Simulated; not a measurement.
# CH5 (doublet): one geometry, many settings at distance H1–H2 along a hydrogen transfer = 0.745 Å

What do other methods and options give for CH5 (doublet) at this geometry, and how long do they take?

The runs use an electronic-structure code, Gaussian basis; the settings change from run to run.

6 further runs of the same task are left out: 5 that didn't finish, 1 set aside as unsound or not needed.

## (1) The geometry

The geometry derives from fragments relaxed apart (PBE0/def2-TZVP) and kept rigid, so it is no stationary point. A hydrogen atom is moved between rigid fragments.

6 atoms, charge 0, spin multiplicity 2.

Atoms are counted from 1 here; the program's logs count them from 0.

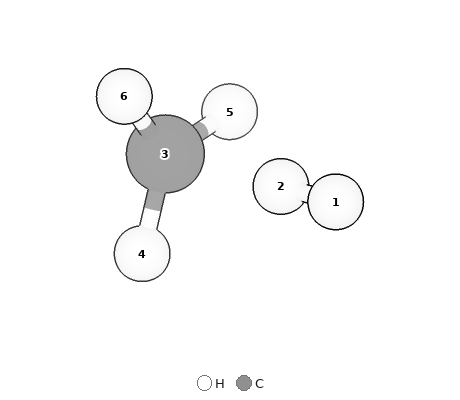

The geometry (hydrogen white, carbon grey); atoms are numbered from 1 in the order of the file.

## (2) MP2 on ROHF/6-31G

in.yaml reads:

```yaml
crystal:
  periodic: [false, false, false]
  atoms:
    - {symbol: H, position_ang: [-2.088864, 0.000000, 0.000000]}
    - {symbol: H, position_ang: [-1.343864, 0.000000, 0.000000]}
    - {symbol: C, position_ang: [0.230136, 0.000000, 0.000000]}
    - {symbol: H, position_ang: [0.230136, -1.080023, 0.000000]}
    - {symbol: H, position_ang: [0.230136, 0.540011, 0.935327]}
    - {symbol: H, position_ang: [0.230136, 0.540012, -0.935327]}
basis:
  gaussian: {orbitals: 6-31G, fitting: {mean_field: def2-universal-jkfit}}
magnetization: {spin_polarized: false, initial_magnetization: 1}
correlation: {method: mp2, electrons: outside_noble_gas}
```

The run is started by

```
$ dft run in.yaml --threads 1 --pin off --events-out ev --progress --plain --max-ram 2393MiB
```

Output:

```text
Functional definition: HF
  name "HF"
  cite "Fock, Z. Phys. 61, 126 (1930) doi:10.1007/BF01340294"
  parent pbe
  exchange = exact_x
  correlation = 0
165 factors; integrals over basis functions are off by at most 4.1e-2 eV
mean field evaluation 1: about -1105.0971 eV, gradient 1.3e1 eV
mean field evaluation 2: about -1105.7215 eV, gradient 4.0e0 eV
mean field evaluation 4: about -1105.8228 eV, gradient 2.5e-1 eV
mean field evaluation 8: about -1105.8237 eV, gradient 7.8e-7 eV
mean field -1105.82371074 eV, -40.6382718155 hartree, gradient 7.8e-7 eV, S^2 0.750000; 0 other end points of the search recorded, 0 dependent functions left out
1 core orbitals not correlated: weight in the atoms' cores, before any rotation towards them, 1.000 or more for the frozen orbitals, at most 0.000 for the correlated occupied ones
reference -1105.82371074 eV, -40.6382718155 hartree; 5, 4 occupied and 13, 14 virtual orbitals, 165 factors
second order -2.64929423 eV of doubles, -0.06276741 eV of singles
Total energy: -1108.53577238 eV, -40.7379382423 hartree
```

It took 0.09 s on 1 thread of Intel Xeon 6975P-C, shared host.

## (3) CASSCF(3,6)/cc-pVDZ

Changes to in.yaml since step 2:

```diff
@@ -10,4 +10,4 @@
 basis:
-  gaussian: {orbitals: 6-31G, fitting: {mean_field: def2-universal-jkfit}}
+  gaussian: {orbitals: cc-pVDZ, point_charges: [{charge: -1.00, position_ang: [4.477, -0.927, -0.626]}]}
 magnetization: {spin_polarized: false, initial_magnetization: 1}
-correlation: {method: mp2, electrons: outside_noble_gas}
+correlation: {active_space: {window: {electrons: 3, orbitals: 6}, states: [{multiplicity: 2, weights: [0.5, 1, 0.5]}], root: 2}}
```

Launched as before.

Output:

```text
Functional definition: HF
  name "HF"
  cite "Fock, Z. Phys. 61, 126 (1930) doi:10.1007/BF01340294"
  parent pbe
  exchange = exact_x
  correlation = 0
706 factors; integrals over basis functions are off by at most 1.8e-7 eV
mean field evaluation 1: about -1105.4406 eV, gradient 1.4e1 eV
mean field evaluation 2: about -1105.4405 eV, gradient 1.4e1 eV
mean field evaluation 4: about -1106.2860 eV, gradient 1.9e0 eV
mean field evaluation 8: about -1106.3058 eV, gradient 2.3e-2 eV
mean field -1106.30582262 eV, -40.6559891002 hartree, gradient 1.2e-6 eV, S^2 0.750000; 0 other end points of the search recorded, 0 dependent functions left out
reference -1106.30582262 eV, -40.6559891002 hartree; 6, 5 occupied and 33, 34 virtual orbitals, 706 factors
state -1106.68557073 eV, -40.6699445859 hartree
state -1100.57853618 eV, -40.4455152055 hartree
state -1098.88526603 eV, -40.3832886755 hartree
Total energy: -1098.88526603 eV, -40.3832886755 hartree
```

Run time: 2.4 s. Hardware: 1 thread of Intel Xeon 6975P-C, shared host.

From the report: 90 determinants; active occupations (of the averaged states) 1.97, 0.50, 0.27, 0.25, 0.01, 0.00.

## (4) BCCD on ROHF/cc-pVDZ

Changes to in.yaml since step 3:

```diff
@@ -10,4 +10,5 @@
 basis:
-  gaussian: {orbitals: cc-pVDZ, point_charges: [{charge: -1.00, position_ang: [4.477, -0.927, -0.626]}]}
+  gaussian: {orbitals: cc-pVDZ}
 magnetization: {spin_polarized: false, initial_magnetization: 1}
-correlation: {active_space: {window: {electrons: 3, orbitals: 6}, states: [{multiplicity: 2, weights: [0.5, 1, 0.5]}], root: 2}}
+correlation: {method: bccd, electrons: all, diis_vectors: 4}
+accuracy: high
```

Same command.

Output (excerpt; [...] marks lines left out):

```text
Functional definition: HF
  name "HF"
  cite "Fock, Z. Phys. 61, 126 (1930) doi:10.1007/BF01340294"
  parent pbe
[...]
859 factors; integrals over basis functions are off by at most 3.3e-9 eV
[...]
mean field -1106.29793471 eV, -40.6556992249 hartree, gradient 1.6e-8 eV, S^2 0.750000; 0 other end points of the search recorded, 0 dependent functions left out
reference -1106.29793471 eV, -40.6556992249 hartree; 6, 5 occupied and 33, 34 virtual orbitals, 859 factors
second order -4.54426195 eV of doubles, -0.08514684 eV of singles
cycle   1  -5.24736975 eV  change   -6.2e-1 eV  update   5.1e-2
[...]
cycle  23  -5.44659727 eV  change  -3.2e-10 eV  update  2.9e-10
Total energy: -1111.74453197 eV, -40.8558579825 hartree
```

It took 1.7 s on 1 thread of Intel Xeon 6975P-C, shared host.

From the report: correlation -5.4466 eV; largest double amplitude 0.04.

## (5) CISDTQ/STO-3G

Changes to in.yaml since step 4:

```diff
@@ -10,5 +10,4 @@
 basis:
-  gaussian: {orbitals: cc-pVDZ}
+  gaussian: {orbitals: STO-3G}
 magnetization: {spin_polarized: false, initial_magnetization: 1}
-correlation: {method: bccd, electrons: all, diis_vectors: 4}
-accuracy: high
+correlation: {active_space: {ras: {orbitals: [5, 1, 4], electrons: 11, max_holes: 4, max_particles: 4}, fixed_orbitals: true}}
```

Same command.

Output:

```text
Functional definition: HF
  name "HF"
  cite "Fock, Z. Phys. 61, 126 (1930) doi:10.1007/BF01340294"
  parent pbe
  exchange = exact_x
  correlation = 0
129 factors; integrals over basis functions are off by at most 3.4e-5 eV
mean field evaluation 1: about -1092.3583 eV, gradient 6.9e0 eV
mean field evaluation 2: about -1092.4070 eV, gradient 6.8e0 eV
mean field evaluation 4: about -1092.7797 eV, gradient 3.0e-1 eV
mean field evaluation 8: about -1092.7796 eV, gradient 2.1e-4 eV
mean field -1092.77956935 eV, -40.1589084611 hartree, gradient 1.1e-6 eV, S^2 0.750000; 0 other end points of the search recorded, 0 dependent functions left out
reference -1092.77956935 eV, -40.1589084611 hartree; 6, 5 occupied and 4, 5 virtual orbitals, 129 factors
state -1095.13197085 eV, -40.2453576217 hartree
Total energy: -1095.13197085 eV, -40.2453576217 hartree
```

It took 0.24 s on 1 thread of Intel Xeon 6975P-C, shared host.

From the report: 11,409 determinants.

## (6) CCSDT/STO-3G

Changes to in.yaml since step 5:

```diff
@@ -10,4 +10,7 @@
 basis:
-  gaussian: {orbitals: STO-3G}
-magnetization: {spin_polarized: false, initial_magnetization: 1}
-correlation: {active_space: {ras: {orbitals: [5, 1, 4], electrons: 11, max_holes: 4, max_particles: 4}, fixed_orbitals: true}}
+  gaussian: {orbitals: STO-3G, fitting: {mean_field: def2-universal-jkfit}}
+magnetization: {spin_polarized: true, initial_magnetization: 1}
+hamiltonian: {xc: {name: PBE}}
+correlation: {method: ccsdt, electrons: outside_noble_gas}
+accuracy: high
+output: {forces: true}
```

Launched as before.

Output (excerpt; [...] marks lines left out):

```text
Functional definition: PBE
  name "PBE"
  cite "Perdew, Burke & Ernzerhof, Phys. Rev. Lett. 77, 3865 (1996) doi:10.1103/PhysRevLett.77.3865"
  parent pbe
[...]
165 factors; integrals over basis functions are off by at most 3.8e-3 eV
[...]
mean field -1099.81489489 eV, -40.4174519061 hartree, gradient 5.6e-9 eV, S^2 0.754138; 0 other end points of the search recorded, 0 dependent functions left out
1 core orbitals not correlated: weight in the atoms' cores, before any rotation towards them, 1.000 or more for the frozen orbitals, at most 0.000 for the correlated occupied ones
reference -1092.73549560 eV, -40.1572887805 hartree; 5, 4 occupied and 4, 5 virtual orbitals, 165 factors
second order -1.53105194 eV of doubles, -0.11517791 eV of singles
cycle   1  -2.09986130 eV  change   -4.5e-1 eV  update   4.9e-2
[...]
cycle  19  -2.37650460 eV  change   6.3e-10 eV  update  8.7e-10
[...]
Total energy: -1095.11200020 eV, -40.2446237136 hartree
Atom 0 at    -2.088864     0.000000     0.000000 Å, force    -0.862172     0.000000     0.000000 eV/Å
Atom 1 at    -1.343864     0.000000     0.000000 Å, force    -1.398922    -0.000000    -0.000000 eV/Å
Atom 2 at     0.230136     0.000000     0.000000 Å, force     1.155372    -0.000012    -0.000000 eV/Å
Atom 3 at     0.230136    -1.080023     0.000000 Å, force     0.368574    -0.887330     0.000000 eV/Å
Atom 4 at     0.230136     0.540011     0.935327 Å, force     0.368574     0.443671     0.768463 eV/Å
Atom 5 at     0.230136     0.540012    -0.935327 Å, force     0.368574     0.443671    -0.768463 eV/Å
Dipole moment:     0.066009    -0.000000     0.000000 e Å
```

It took 1.5 s on 1 thread of Intel Xeon 6975P-C, shared host.

From the report: ⟨S²⟩ of the determinant 0.754 (pure doublet: 0.75); correlation -2.3765 eV; T1 0.019; largest double amplitude 0.07. The orbitals are Kohn-Sham ones, so correlation energy and T1 don't compare with those on Hartree-Fock orbitals.

## (7) NEVPT4(SD)(7,7)/STO-3G

Changes to in.yaml since step 6:

```diff
@@ -10,7 +10,4 @@
 basis:
-  gaussian: {orbitals: STO-3G, fitting: {mean_field: def2-universal-jkfit}}
-magnetization: {spin_polarized: true, initial_magnetization: 1}
-hamiltonian: {xc: {name: PBE}}
-correlation: {method: ccsdt, electrons: outside_noble_gas}
-accuracy: high
-output: {forces: true}
+  gaussian: {orbitals: STO-3G}
+magnetization: {spin_polarized: false, initial_magnetization: 1}
+correlation: {method: fic_nevpt4_sd, electrons: valence, active_space: {window: {electrons: 7, orbitals: 7}}}
```

Same command.

Output (excerpt; [...] marks lines left out):

```text
Functional definition: HF
  name "HF"
  cite "Fock, Z. Phys. 61, 126 (1930) doi:10.1007/BF01340294"
  parent pbe
[...]
129 factors; integrals over basis functions are off by at most 3.4e-5 eV
[...]
mean field -1092.77956935 eV, -40.1589084611 hartree, gradient 1.1e-6 eV, S^2 0.750000; 0 other end points of the search recorded, 0 dependent functions left out
reference -1092.77956935 eV, -40.1589084611 hartree; 6, 5 occupied and 4, 5 virtual orbitals, 129 factors
state -1094.44679626 eV, -40.2201779197 hartree
state -1094.44679626 eV, -40.2201779197 hartree; corrected -1095.09181139 eV, -40.2438817886 hartree
state -1094.44446023 eV, -40.2200920723 hartree
state -1094.44446023 eV, -40.2200920723 hartree; corrected -1095.09710891 eV, -40.2440764691 hartree
state -1094.44446023 eV, -40.2200920723 hartree; corrected -1095.09710891 eV, -40.2440764691 hartree
WARN: the results are in doubt because another end's mean lies 0.002 eV lower, and its corrected mean 0.005 eV higher
Total energy: -1095.09710891 eV, -40.2440764691 hartree
In doubt: another end's mean lies 0.002 eV lower, and its corrected mean 0.005 eV higher
```

Wall time 3.9 s (1 thread of Intel Xeon 6975P-C, shared host).

From the report: 1,225 determinants; active occupations 1.98, 1.98, 1.97, 1.00, 0.03, 0.02, 0.02. The program marks this result as in doubt; its last lines say why.

## (8) CCSDT/cc-pVDZ

Changes to in.yaml since step 7:

```diff
@@ -10,4 +10,7 @@
 basis:
-  gaussian: {orbitals: STO-3G}
-magnetization: {spin_polarized: false, initial_magnetization: 1}
-correlation: {method: fic_nevpt4_sd, electrons: valence, active_space: {window: {electrons: 7, orbitals: 7}}}
+  gaussian: {orbitals: cc-pVDZ}
+magnetization: {spin_polarized: true, initial_magnetization: 1}
+hamiltonian: {xc: {name: r2SCAN}}
+correlation: {method: ccsdt, electrons: outside_noble_gas}
+accuracy: high
+output: {forces: true}
```

Launched as before.

Output (excerpt; [...] marks lines left out):

```text
Functional definition: r2SCAN
  name "r2SCAN"
  cite "Furness, Kaplan, Ning, Perdew & Sun, J. Phys. Chem. Lett. 11, 8208 (2020) doi:10.1021/acs.jpclett.0c02405"
  cite "Furness, Kaplan, Ning, Perdew & Sun, J. Phys. Chem. Lett. 11, 9248 (2020) doi:10.1021/acs.jpclett.0c03077"
  parent r2scan
[...]
859 factors; integrals over basis functions are off by at most 3.3e-9 eV
[...]
mean field -1114.64055007 eV, -40.9622846844 hartree, gradient 8.1e-8 eV, S^2 0.758611; 0 other end points of the search recorded, 0 dependent functions left out
1 core orbitals not correlated: weight in the atoms' cores, before any rotation towards them, 1.000 or more for the frozen orbitals, at most 0.000 for the correlated occupied ones
reference -1106.27448486 eV, -40.6548374590 hartree; 5, 4 occupied and 33, 34 virtual orbitals, 859 factors
second order -4.54486839 eV of doubles, -0.12336820 eV of singles
cycle   1  -5.18886108 eV  change   -5.2e-1 eV  update   5.2e-2
[...]
cycle  21  -5.50371026 eV  change  -2.9e-10 eV  update  4.7e-10
[...]
Total energy: -1111.77819513 eV, -40.8570950806 hartree
Atom 0 at    -2.088864     0.000000     0.000000 Å, force    -2.109609     0.000000    -0.000000 eV/Å
Atom 1 at    -1.343864     0.000000     0.000000 Å, force     0.530633    -0.000000     0.000000 eV/Å
Atom 2 at     0.230136     0.000000     0.000000 Å, force     0.862631    -0.000009    -0.000000 eV/Å
Atom 3 at     0.230136    -1.080023     0.000000 Å, force     0.238782    -0.516597    -0.000000 eV/Å
Atom 4 at     0.230136     0.540011     0.935327 Å, force     0.238782     0.258303     0.447397 eV/Å
Atom 5 at     0.230136     0.540012    -0.935327 Å, force     0.238782     0.258303    -0.447397 eV/Å
Dipole moment:     0.053468     0.000000     0.000000 e Å
```

It took 51 s on 1 thread of Intel Xeon 6975P-C, shared host; peak memory 0.94 GiB.

From the report: ⟨S²⟩ of the determinant 0.759 (pure doublet: 0.75); correlation -5.5037 eV; T1 0.013; largest double amplitude 0.05. The orbitals are Kohn-Sham ones, so correlation energy and T1 don't compare with those on Hartree-Fock orbitals.

## (9) All runs side by side

Where basis and cores are those of an earlier UCCSDT(Q)/cc-pVDZ run (-1111.7960 eV), and the state is the same kind, the miss against it is given. † marks a result that the program doubts.

```tsv
level	correlated	functions	energy (eV)	from UCCSDT(Q) (meV)	time
MP2 on ROHF/6-31G	outside noble gas	19	-1108.5358		0.09 s
CASSCF(3,6)/cc-pVDZ (excited root 2 of an average, beside a point charge)		39	-1098.8853		2.4 s
BCCD on ROHF/cc-pVDZ	all	39	-1111.7445		1.7 s
CISDTQ/STO-3G	all	10	-1095.1320		0.24 s
CCSDT/STO-3G (on PBE orbitals)	outside noble gas	10	-1095.1120		1.5 s
NEVPT4(SD)(7,7)/STO-3G †	valence	10	-1095.0971		3.9 s
CCSDT/cc-pVDZ (on r2SCAN orbitals)	outside noble gas	39	-1111.7782	17.8	51 s
```

## (10) What came out

```
quantity                                     value
    runs                                         7
quickest                 MP2 on ROHF/6-31G, 0.09 s
 slowest  CCSDT/cc-pVDZ (on r2SCAN orbitals), 51 s
```

Total energies in different bases, with other cores or another treatment of relativity can't be set against each other. CCSDT/cc-pVDZ (on r2SCAN orbitals) took 561 times as long as MP2 on ROHF/6-31G; the jobs differ in more than the method. Cores frozen from Kohn-Sham orbitals shift the total energy.
